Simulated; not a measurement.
# Run report: Zn$_{3}$InGaO$_{6}$, geometry relaxation (part 1 of 2)

System: Zn$_{3}$InGaO$_{6}$ (R3m, 11 atoms in the cell).
Method: DFT LDA, scalar-relativistic, plane waves, PAW, PAW set soft_1, no spin polarisation.

The structure derives from a Materials Project entry.

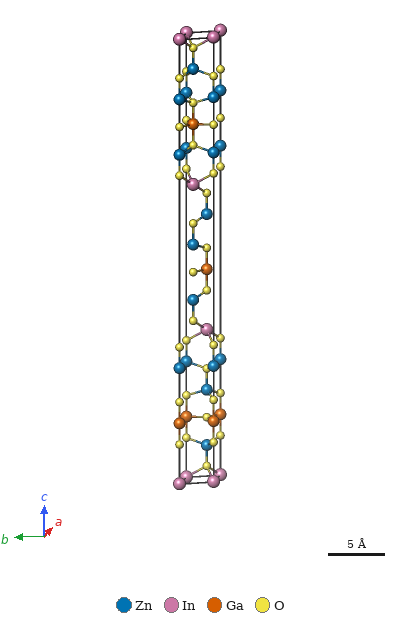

Fig. 1: The input geometry (ball-and-stick view of the cell 3 times as large as that of the calculation, set on its symmetry axes, seen at an oblique angle).

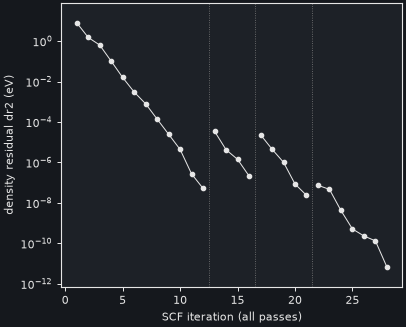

Fig. 2: Convergence of the self-consistent field: density residual dr2 against the SCF iteration. The dotted lines part the SCF passes of the relaxation: geometry steps, rejected trials and re-solves on a re-selected basis. The passes take 12, 4, 5 and 7 iterations.

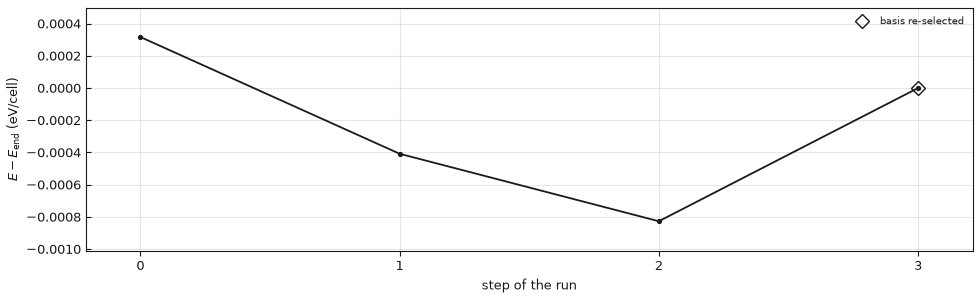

Fig. 3: Progress of the relaxation, step by step (the first geometry is step 0 here and step 1 in the log). After 2 geometry steps the energy has fallen by 1.1 meV per cell of the calculation. Largest force component: 0.017 eV/Å at the start, 0.0047 eV/Å at the end. The pressure goes from −0.33 to 0.00 GPa. No atom moves by more than 0.005 Å relative to the cell. A last SCF at the same geometry on a re-selected plane-wave basis shifts the energy by +0.8 meV per cell of the calculation.

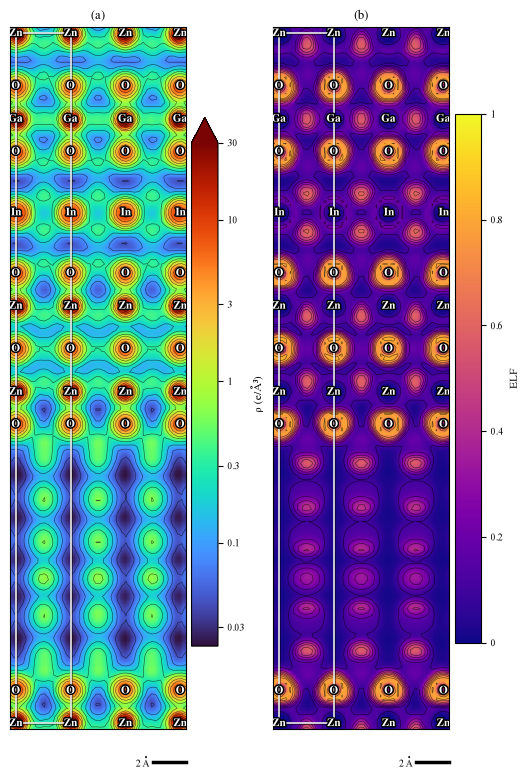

Fig. 4: (a) valence pseudo-density; (b) ELF on the (100) plane of the conventional cell. Zn–O (1.92 Å): ρ is about 0.67 e/Å³ halfway; the ELF is about 0.25 at the midpoint. Ga–O (1.95 Å): the density is about 0.67 e/Å³ at the midpoint; the ELF is about 0.35 at the midpoint. Zn–O (1.95 Å): the density is about 0.68 e/Å³ at the midpoint; the ELF is about 0.25 at the midpoint. Away from the nuclei the density in this plane falls to 0.02 e/Å³ at its lowest. In a PAW calculation such maps are meaningful between the atoms, not at the nuclei.

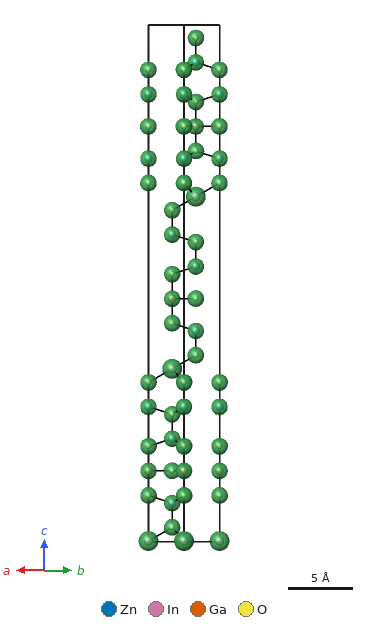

Fig. 5: Isosurface of the valence pseudo-density at 1.5 e/Å³ (green), seen along [110]. Sticks mark near contacts. The outline is the cell set on symmetry axes. At this value the density breaks into separate islands; it holds about 65 % of the electrons treated as valence (semicore included). It is pinched off along the Ga–O (1.88 Å), Zn–O (1.92 Å), In–O (2.16 Å) and Ga–O (1.95 Å) contacts. On the grid the lowest density along these lines, outside the cores, is 0.73 e/Å³ (Ga–O, 1.88 Å), 0.67 e/Å³ (Zn–O, 1.92 Å), 0.52 e/Å³ (In–O, 2.16 Å) and 0.65 e/Å³ (Ga–O, 1.95 Å).

These pictures come from the run below.

**The input**
```yaml
crystal:
  lattice:
    - [1.6265909522, 0.9391127241, 13.6440746773]
    - [-1.6265909522, 0.9391127241, 13.6440746773]
    - [0.0, -1.8782254482, 13.6440746773]
  atoms:
    - { symbol: Zn, position: [0.2610107954, 0.2610107954, 0.2610107954] }
    - { symbol: Zn, position: [0.7412851551, 0.7412851551, 0.7412851551] }
    - { symbol: Zn, position: [0.8657771794, 0.8657771794, 0.8657771794] }
    - { symbol: In, position: [0.0011450464, 0.0011450464, 0.0011450464] }
    - { symbol: Ga, position: [0.136915281, 0.136915281, 0.136915281] }
    - { symbol: O, position: [0.9133617872, 0.9133617872, 0.9133617872] }
    - { symbol: O, position: [0.0893163963, 0.0893163963, 0.0893163963] }
    - { symbol: O, position: [0.1847886325, 0.1847886325, 0.1847886325] }
    - { symbol: O, position: [0.8038508931, 0.8038508931, 0.8038508931] }
    - { symbol: O, position: [0.6942416349, 0.6942416349, 0.6942416349] }
    - { symbol: O, position: [0.3083091988, 0.3083091988, 0.3083091988] }
basis:
  ecutwfc: 420
kpoints:
  mp_grid: { grid: [9, 9, 9] }
hamiltonian:
  xc: lda
  pseudopotentials: { kind: paw, paw: { folder: soft_1 } }
scf:
  occupations: { method: gaussian, width: 0.02 }
output:
  forces: true
  stress: true
  eigenvalues: true
  write_density: true
  write_potential: true
  elf: true
  volumetric_format: npy
relax:
  adjacent_minimum: "off"
  f_tol: 0.005
  max_steps: 80
  cell: { stress_tol: 0.05 }
```

Launched with:
```bash
dft run input.yaml --threads 4 --pin off --max-ram 8192MiB --backend cpu --events-out ev --progress --plain --runs-dir out
```

**Output**
```
Warning: [file] the record states the generating functional pbe (its physics header spells it `PBE`), which answers neither for hamiltonian.xc's functional nor for the lda family's — results may be inconsistent (PPs are generated against a specific XC)
Warning: [file] the record states the generating functional pbe (its physics header spells it `PBE`), which answers neither for hamiltonian.xc's functional nor for the lda family's — results may be inconsistent (PPs are generated against a specific XC)
Warning: [file] the record states the generating functional pbe (its physics header spells it `PBE`), which answers neither for hamiltonian.xc's functional nor for the lda family's — results may be inconsistent (PPs are generated against a specific XC)
Warning: [file] the record states the generating functional pbe (its physics header spells it `PBE`), which answers neither for hamiltonian.xc's functional nor for the lda family's — results may be inconsistent (PPs are generated against a specific XC)
basis.fft_grid_basis auto: the FFT boxes are laid along the combinations [[1, -1, 0], [0, 1, 0], [0, -1, 1]] of the cell's own vectors, 3.253, 13.773 and 3.253 Å long. The dense box has 24×96×24 points. Along the cell's own vectors, as sized, it would have 96×96×96, 16.00 times as many. Of the 6 symmetry operations that the crystal satisfies within crystal.symmetry.tolerance (time reversal apart; of a slab, those that keep its plane) the dense box along the cell's own vectors carries 6, and the one as laid loses 4 of those. basis.fft_grid_basis: typed keeps the cell's own vectors: state it where this run's energies or levels are differenced outside the engine with another run's, or held beside a run that keeps those vectors. Those combinations have planes normal to reciprocal vector 3, as the cell's own vectors have. Each planar average written beside output.write_density, output.write_potential has a row for each plane of the box: 24. The volumetric files lie along those combinations, not along the cell's own vectors: a cube or XSF file states them, and fields.json those of NumPy files.
Engine: dft, x86_64-unknown-linux-gnu
Pseudopotentials: kind: paw
Pseudopotential: Zn, paw, valence charge 12, recommended cutoff 420 eV (normal), [file]
Pseudopotential: In, paw, valence charge 13, recommended cutoff 420 eV (normal), [file]
Pseudopotential: Ga, paw, valence charge 13, recommended cutoff 420 eV (normal), [file]
Pseudopotential: O, paw, valence charge 6, recommended cutoff 420 eV (normal), [file]
Functional definition: SPW92
  exchange = slater_x
  correlation = pw_c
Crystal: 11 atoms, lattice volume = 125.052 Å³
Basis set: ecut = 420 eV, 2493 PW (Γ), FFT grids on a1−a2, a2, −a2+a3
Bands: 60, of which v1, the nominal top of the filled ones, is band 49 counted from 1 (48 counted from 0)
Symmetry: 6 space group operations
Space group: R3m (ITA 160), of the structure as read, at distance tolerance 5.0e-5 Å
k-points: 85 of 729 (time reversal used)
Non-local potential: Zn, projectors of the file, l = 0: 2, l = 1: 2, l = 2: 3, l = 3: 1
Non-local potential: In, projectors of the file, l = 0: 2, l = 1: 2, l = 2: 2, l = 3: 1
Non-local potential: Ga, projectors of the file, l = 0: 2, l = 1: 2, l = 2: 3, l = 3: 1
Non-local potential: O, projectors of the file, l = 0: 2, l = 1: 2, l = 2: 1
PAW form: soft (Blöchl's): semilocal exchange-correlation on the pseudo side does not see the compensation charge
PAW frozen core: Zn, regenerated for the run's functional, and the local potential with it (the file was generated under x = pbe(κ = 0.804, μ = 0.2195149727645171), c = pbe(β = 0.06672455060314922))
PAW frozen core: In, regenerated for the run's functional, and the local potential with it (the file was generated under x = pbe(κ = 0.804, μ = 0.2195149727645171), c = pbe(β = 0.06672455060314922))
PAW frozen core: Ga, regenerated for the run's functional, and the local potential with it (the file was generated under x = pbe(κ = 0.804, μ = 0.2195149727645171), c = pbe(β = 0.06672455060314922))
PAW frozen core: O, regenerated for the run's functional, and the local potential with it (the file was generated under x = pbe(κ = 0.804, μ = 0.2195149727645171), c = pbe(β = 0.06672455060314922))
PAW one-centre angular grid: Zn, 590 points (default); XC on 64 Gauss nodes
PAW one-centre angular grid: In, 590 points (default); XC on 64 Gauss nodes
PAW one-centre angular grid: Ga, 590 points (default); XC on 64 Gauss nodes
PAW one-centre angular grid: O, 110 points (default); XC on 64 Gauss nodes
Initial density: superposition of atomic densities (chi_scale 0.1, normalization cell, long waves 1 % of neutral atoms (reshape's long-wave potential 1.01 eV rms, cloud 2.08 Å wide))
Initial wavefunctions: pseudopotential atomic-orbital guess
Functional: x = slater, c = lda
SCF iter   1: F=—  HF=-22240.065786 eV  |F-HF|=—  |Δ(HF+E_count)|=         —  Δρ=1.02e-1  dr2=8.17e0  ethr=3.10e-3  ⟨swp⟩=6.1  Hψ=20952  notcnv=0  defer=6
preconditioner: auto → Resta (q_TF=auto, 2.620 Å⁻¹)  ε∞=5.4  [insulator: Δε(μ)=0.751 eV  Ē_g=15.712 eV  σ=0.020 eV  W_gap=1.00  n_scr=46 (ndim 8)  ℏωp=32.9 eV  f_vac=0.000  D(μ)=0.00/eV (n_scr^D=0)  ε∞_Penn≈5.4]
SCF iter   2: F=—  HF=-22238.039528 eV  |F-HF|=—  |Δ(HF+E_count)|=    2.03e0  Δρ=3.25e-2  dr2=1.53e0  ethr=3.10e-3  ⟨swp⟩=2.9  Hψ=10333  notcnv=0  defer=396
SCF iter   3: F=—  HF=-22237.572048 eV  |F-HF|=—  |Δ(HF+E_count)|=   4.67e-1  Δρ=1.92e-2  dr2=6.45e-1  ethr=1.56e-3  ⟨swp⟩=2.0  Hψ=9110  notcnv=0  defer=449
SCF iter   4: F=—  HF=-22237.421516 eV  |F-HF|=—  |Δ(HF+E_count)|=   1.51e-1  Δρ=8.68e-3  dr2=1.03e-1  ethr=6.58e-4  ⟨swp⟩=3.4  Hψ=8615  notcnv=0  defer=435
SCF iter   5: F=—  HF=-22237.417770 eV  |F-HF|=—  |Δ(HF+E_count)|=   3.75e-3  Δρ=3.48e-3  dr2=1.60e-2  ethr=1.06e-4  ⟨swp⟩=2.6  Hψ=10114  notcnv=0  defer=446
SCF iter   6: F=—  HF=-22237.409725 eV  |F-HF|=—  |Δ(HF+E_count)|=   8.05e-3  Δρ=1.40e-3  dr2=3.06e-3  ethr=1.64e-5  ⟨swp⟩=2.4  Hψ=9105  notcnv=0  defer=446
SCF iter   7: F=—  HF=-22237.409712 eV  |F-HF|=—  |Δ(HF+E_count)|=   1.37e-5  Δρ=5.90e-4  dr2=8.01e-4  ethr=3.12e-6  ⟨swp⟩=2.0  Hψ=8714  notcnv=0  defer=446
SCF iter   8: F=—  HF=-22237.409584 eV  |F-HF|=—  |Δ(HF+E_count)|=   1.27e-4  Δρ=4.32e-4  dr2=1.40e-4  ethr=8.17e-7  ⟨swp⟩=2.0  Hψ=7645  notcnv=0  defer=446
SCF iter   9: F=—  HF=-22237.409523 eV  |F-HF|=—  |Δ(HF+E_count)|=   6.08e-5  Δρ=1.49e-4  dr2=2.50e-5  ethr=1.43e-7  ⟨swp⟩=2.0  Hψ=8407  notcnv=0  defer=446
SCF iter  10: F=—  HF=-22237.409523 eV  |F-HF|=—  |Δ(HF+E_count)|=   4.69e-7  Δρ=4.21e-5  dr2=4.42e-6  ethr=2.55e-8  ⟨swp⟩=2.0  Hψ=8649  notcnv=0  defer=446
SCF iter  11: F=—  HF=-22237.409522 eV  |F-HF|=—  |Δ(HF+E_count)|=   8.05e-7  Δρ=1.41e-5  dr2=2.72e-7  ethr=4.51e-9  ⟨swp⟩=2.9  Hψ=8385  notcnv=0  defer=446
SCF iter  12: F=-22237.409522 eV  HF=-22237.409522 eV  |F-HF|=6.24e-8  |Δ(HF+E_count)|=   4.62e-8  Δρ=8.04e-6  dr2=5.22e-8  ethr=1.02e-10  ⟨swp⟩=16.8  Hψ=40559  notcnv=0
SCF 1 converged in 12 iterations: F = -22237.409522 eV  dr2 = 5.22e-8
  greatest PAW one-centre occupation: 0.998 electrons in one spin orbital (limit 2), on the Ga atom at site 4 (counted from 0), in its partial waves of l = 2
relax step   1: F+E_penalty+E_count = -22237.40952193 eV  Δ(F+E_penalty+E_count) = +0.000e0 eV  max|allowed force component| = 1.730e-2 eV/Å  Δτ_max = 0.0000 Å  P = -0.330 GPa  Ω = 125.052 Å³  (12 SCF iters, dr2 threshold 1.00e-7 eV, accepted)
Crystal: 11 atoms, lattice volume = 124.912 Å³
Initial density: handed on by an earlier stage of this run
Initial wavefunctions: those handed on with the density
iter 1 solved again at ethr=3.26e-8 eV; its pass at ethr=3.10e-3 eV (dr2=3.19e-5 eV) is discarded
SCF iter   1: F=—  HF=-22237.410258 eV  |F-HF|=—  |Δ(HF+E_count)|=         —  Δρ=1.83e-4  dr2=3.49e-5  ethr=3.26e-8  ⟨swp⟩=2.0  Hψ=18957  notcnv=0
preconditioner: auto → Resta (q_TF=auto, 2.620 Å⁻¹)  ε∞=6.0  [insulator: Δε(μ)=1.123 eV  Ē_g=14.714 eV  σ=0.020 eV  W_gap=1.00  n_scr=46 (ndim 8)  ℏωp=32.9 eV  f_vac=0.031  D(μ)=0.00/eV (n_scr^D=0)  ε∞_Penn≈6.0]
SCF iter   2: F=—  HF=-22237.410249 eV  |F-HF|=—  |Δ(HF+E_count)|=   9.10e-6  Δρ=5.45e-5  dr2=4.28e-6  ethr=3.26e-8  ⟨swp⟩=2.1  Hψ=8179  notcnv=0
SCF iter   3: F=—  HF=-22237.410248 eV  |F-HF|=—  |Δ(HF+E_count)|=   1.05e-6  Δρ=2.76e-5  dr2=1.43e-6  ethr=4.37e-9  ⟨swp⟩=2.0  Hψ=8374  notcnv=0
SCF iter   4: F=-22237.410247 eV  HF=-22237.410248 eV  |F-HF|=2.00e-7  |Δ(HF+E_count)|=   2.89e-7  Δρ=1.79e-5  dr2=2.16e-7  ethr=3.19e-10  ⟨swp⟩=9.3  Hψ=38826  notcnv=0
SCF 2 converged in 4 iterations: F = -22237.410247 eV  dr2 = 2.16e-7
relax step   2: F+E_penalty+E_count = -22237.41024737 eV  Δ(F+E_penalty+E_count) = -7.254e-4 eV  max|allowed force component| = 1.362e-2 eV/Å  Δτ_max = 0.0006 Å  P = -0.129 GPa  Ω = 124.912 Å³  energy of the carried Pulay correction = +5.012e-4 eV  (4 SCF iters, dr2 threshold 3.13e-7 eV, accepted)
Crystal: 11 atoms, lattice volume = 124.813 Å³
iter 1 solved again at ethr=2.34e-8 eV; its pass at ethr=3.10e-3 eV (dr2=2.30e-5 eV) is discarded
```

Run time: the LDA cell relaxation behind this (11 atoms in its input) took 44 s on 4 threads of Intel Xeon 6975P-C (Granite Rapids), with a peak memory of 0.85 GiB. The host was shared with other jobs. The program was a development build.
